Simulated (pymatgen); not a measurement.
# X-ray and neutron powder patterns of GaBi₁₂O₂₀

GaBi₁₂O₂₀ (space group I23, No. 197), a = 10.240 Å (computed by DFT). Both patterns were computed from this one structure by kinematic theory, for X-rays of 0.3542 Å and neutrons of 1.909 Å (nuclear scattering alone). The axis d doesn’t depend on the wavelength, so lines of the same planes stand at the same place.

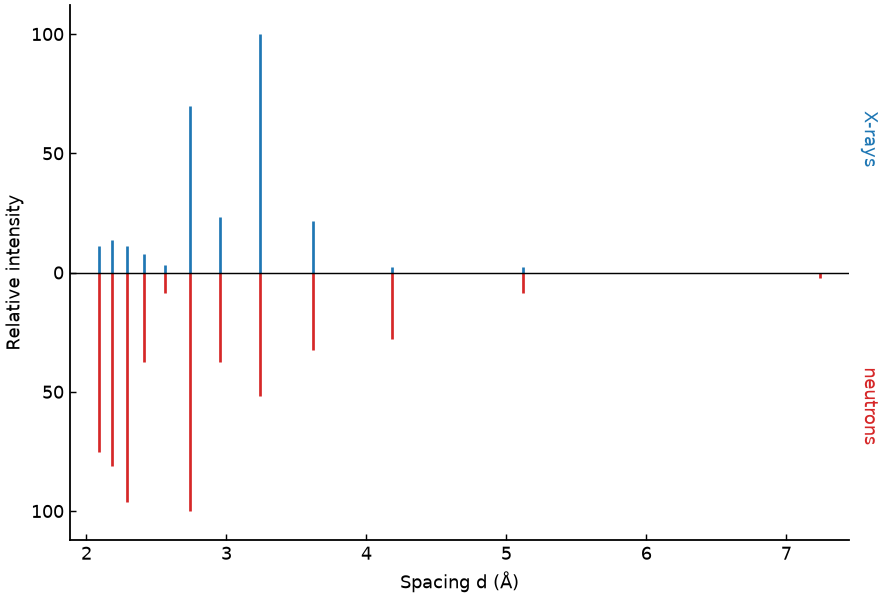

In the range that both cover, (310) (d = 3.238 Å) is the strongest line with X-rays and (321) (d = 2.737 Å) with neutrons. (402) goes from 11 % with X-rays to 96 % with neutrons. (310) goes from 100 % with X-rays to 52 % with neutrons. X-rays scatter from electrons, so Bi with 83 of them outweighs O with 8, and the atoms' scattering falls off towards small d. Neutrons scatter from nuclei, without such a fall-off, and with scattering lengths that have nothing to do with the number of electrons: 8.5 fm for Bi, 7.3 fm for Ga and 5.8 fm for O. The X-ray pattern was computed with B factors of 0.4 to 0.8 Å², the neutron pattern with the atoms at rest. Both patterns are scaled to their strongest line in the range shown; lines under about 0.5 % are missing. The run says nothing on whether this crystal structure is the stable one.

Run times and hardware (pymatgen, GaBi12O20), all on 1 thread of Arm Neoverse V2, shared host:

| run | wall time |
| --- | --- |
| X-ray powder pattern | 1.3 s |
| neutron powder pattern | 1.2 s |
